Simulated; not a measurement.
# Screening in Zr3N4 (R-3m), part 2 of 2

How strongly does Zr3N4 (R-3m) screen? Routes: perturbation theory, a sum over states and the RPA step of G0W0.

Linear response on LDA, plane waves, PAW. Known limits of the many-body steps: not at the basis limit; no spin-orbit coupling.

So far. Step 2 (Response to a homogeneous field): One over ε∞ averages 0.09, well under the quarter of exact exchange in PBE0, which by this rule of thumb may open the gap too far. Step 3 (Independent-particle spectrum): The sum gives ε∞ = 12.17 and 10.16 without local fields.

## 3. Independent-particle spectrum (continued)

Level of this step: independent-particle optics on LDA, plane waves, PAW; PAW set soft_1.

The loss function has structure finer than the step of the table below, so its rows give means over 1 eV, whole bins alone (the curve runs from 0 to 25 eV). Peaks (eV: height): xx=yy 13.8: 0.831, 17.6: 1.04, 22.1: 1.38; zz 11.9: 0.868, 13.5: 0.929, 21.5: 1.22.

Independent particles, no local fields, Gaussian width 0.2 eV. The loss function by photon energy; means over each step:

```
photon energy (eV)    xx=yy       zz
                 1  0.00152   2.3e-4
                 2  0.00899  0.00927
                 3   0.0298   0.0453
                 4   0.0521   0.0584
                 5   0.0804   0.0740
                 6   0.0902   0.0834
                 7   0.0897    0.108
                 8   0.0951    0.124
                 9    0.109    0.176
                10    0.178    0.184
                11    0.266    0.417
                12    0.409    0.798
                13    0.656    0.819
                14    0.739    0.627
                15    0.605    0.357
                16    0.586    0.392
                17    0.845    0.462
                18     1.01    0.700
                19    0.869    0.731
                20    0.931    0.939
                21     1.20     1.17
                22     1.30     1.07
                23     1.16    0.963
                24    0.956    0.981
```

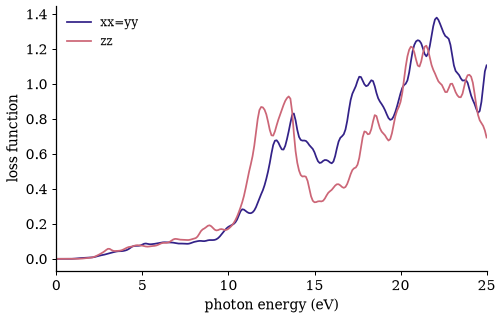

Loss function against photon energy.

## 4. RPA screening from the G0W0 run

G0W0 replaces the xc potential by the self-energy, built once from these orbitals. Only a window of levels is corrected, while the sums run over the empty bands that the input names. This step takes PAW set soft_1 files.

This step: G0W0 on LDA, plane waves, PAW; PAW set soft_1.

input.yaml reads:

```yaml
crystal:
  lattice:
    - [1.7177219876, 0.9917272519, 8.4506936434]
    - [-1.7177219876, 0.9917272519, 8.4506936434]
    - [0.0, -1.9834545038, 8.4506936434]
  atoms:
    - { symbol: Zr, position: [0.22195289, 0.22195289, 0.22195289] }
    - { symbol: Zr, position: [0.77804711, 0.77804711, 0.77804711] }
    - { symbol: Zr, position: [0.0, 0.0, 0.0] }
    - { symbol: "N", position: [0.62178125, 0.62178125, 0.62178125] }
    - { symbol: "N", position: [0.86793999, 0.86793999, 0.86793999] }
    - { symbol: "N", position: [0.13206001, 0.13206001, 0.13206001] }
    - { symbol: "N", position: [0.37821875, 0.37821875, 0.37821875] }
kpoints:
  mp_grid: { grid: [6, 6, 6] }
hamiltonian:
  xc: lda
  pseudopotentials: { kind: paw, paw: { folder: soft_1 }, xc_functional: pbe }
scf:
  occupations: { method: fixed }
gw:
  n_empty_bands: 684
  ecut_chi: 230.0
  qp_bands: [v2, c2]
  qp_kpoints: band_edges
  screening: { model: contour_deformation }
```

Command:

```bash
$ dft run input.yaml --threads 4 --pin off --max-ram 138240MiB --backend cuda --events-out ev --progress --plain --runs-dir out --devices 1 --max-vram 26GiB
```

Numbers of over 12 decimals in the logs are rounded to 6 here.

Log:

```text
GPUs: using 1 of 1 available (devices: 1).
[...]
GPU FFT provider: cuFFT
GPU libraries: cuBLAS 13.8.2, cuFFT 12.4.0, cuSOLVER 12.3.4
Crystal: 7 atoms, lattice volume = 86.375 Å³
Basis set: ecut = 420 eV, 1709 PW (Γ)
Bands: 35, of which v1, the nominal top of the filled ones, is band 28 counted from 1 (27 counted from 0)
Symmetry: 12 space group operations
[...]
k-points: 32 of 216
[...]
1    30     15.8878   -11.4737    -5.1990   -17.2994  0.7640    16.5217    16.5145  root
[...]
31    27     12.8837   -20.4588     2.3141   -17.8749  0.7406    12.6128    12.6139  root
    31    28     13.2460   -20.3373     2.1190   -18.0095  0.7407    13.0366    13.0373  root
    31    29     15.3027   -10.7932    -5.3485   -16.8051  0.7731    15.9737    15.9660  root
    31    30     15.3027   -10.7932    -5.3485   -16.8051  0.7731    15.9737    15.9660  root
[key lines of the parts left out:]
SCF converged after 9 iterations
Free energy (F): -13739.629998 eV
Fermi energy:    13.959209 eV
```

Elapsed: 5.4 min, on 1 × NVIDIA H100 80GB HBM3 (shared by 3 runs) with 4 threads of AMD EPYC 7R13 (Zen 3), shared host; peak memory 4.1 GiB; 10 min of CPU time.

Numbers from this step:

* bands summed: 712
* RPA ε∞ on this mesh (eigenvalues): 9.492, 11.78, 11.78
* plane waves in the screening matrix: 699
* G0W0 gap on the mesh: 1.725 eV
* k of the valence top: 0, 0, 0
* k of the conduction bottom: 0, -0.5, -0.5
* starting gap on the mesh: 1.038 eV
* least direct G0W0 gap on the computed points: 1.931 eV

The gap on the mesh goes from 1.04 eV to 1.73 eV, a correction of +0.69 eV. Between the two edge states, bare exchange in place of the xc potential would open the gap by 7.33 eV, and correlation takes back 6.64 eV.

Mean over the mesh in bins of 0.25 1/Å. Static inverse dielectric function, diagonal against length of q+G:

| length of q+G (Å⁻¹) | static inverse dielectric function, diagonal |
| --- | --- |
| 0.12 | 0.108 |
| 0.53 | 0.146 |
| 1.27 | 0.323 |
| 1.76 | 0.461 |
| 2.50 | 0.640 |
| 3.00 | 0.726 |
| 3.50 | 0.788 |
| 4.25 | 0.857 |
| 4.75 | 0.891 |
| 5.25 | 0.919 |
| 6.00 | 0.948 |
| 6.50 | 0.963 |
| 7.25 | 0.978 |
| 7.70 | 0.984 |

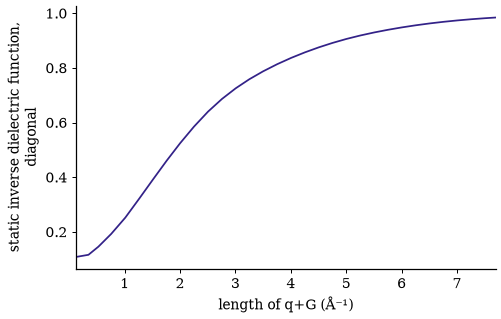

Static inverse dielectric function, diagonal, plotted against length of q+G.

## 5. The values together

Times are wall times on 1 × NVIDIA H100 80GB HBM3 (shared by 3 runs) with 4 threads of AMD EPYC 7R13 (Zen 3), shared host, good to a factor of about two.

```csv
method,mesh,"ε∞, low",middle,high,mean,time
perturbation theory (local fields and xc kernel),8×8×8 (response on 1000 points),9.77,11.72,11.72,11.07,68 s
sum over states (no local fields),8×8×8,10.16,12.17,12.17,11.50,34 s
"RPA with local fields, on the GW mesh",6×6×6,9.49,11.78,11.78,11.02,5.4 min
```

## 6. Outcome

| Quantity | Value |
| --- | --- |
| perturbation theory (local fields and xc kernel) | 9.77, 11.72, 11.72 |
| sum over states (no local fields) | 10.16, 12.17, 12.17 |
| RPA with local fields, on the GW mesh | 9.49, 11.78, 11.78 |

In words: Mean Born effective charge: Zr1 5.05, Zr3 6.01, N4 -4.12, N5 -3.94 e. The ε₂ (xx=yy) has its highest peak at 4.1 eV. The most distinct maxima of the loss function (xx=yy) lie at 13.8, 17.6 and 22.1 eV, the highest at 22.1 eV. The sum without local fields gives 11.50 in the mean against 11.07 by perturbation theory; local fields lower ε∞ and the xc kernel gives part of it back, though the sum also carries the error of its own mesh. The RPA values on the 6×6×6 mesh average 1.00 times those of perturbation theory (means 11.02 and 11.07, which can hide unlike anisotropies). Without the xc kernel RPA should lie a little lower; here the means agree. LDA usually puts the gap too low, which tends to raise ε∞. Ions are clamped, so the lattice part of the static constant is not in these numbers.

[Paths, hosts, dates, memory and timing lines, banners, echoed tables and standing remarks are left out of the program output.]

[Logs are printed without paths, hosts, clocks, repeated set-up lines and the standing remarks that a program may print on its own settings, such as how far it seeks lower states.]

[Runs of the session that timed out or met a known fault of the program may be left out.]

[Cells called generated may have been cut or substituted from an entry of the Crystallography Open Database or the Materials Project.]

[Hosts, paths, dates, database ids (printed as entryN), source tags and the programs' standing remarks are cut or masked in the printed files.]
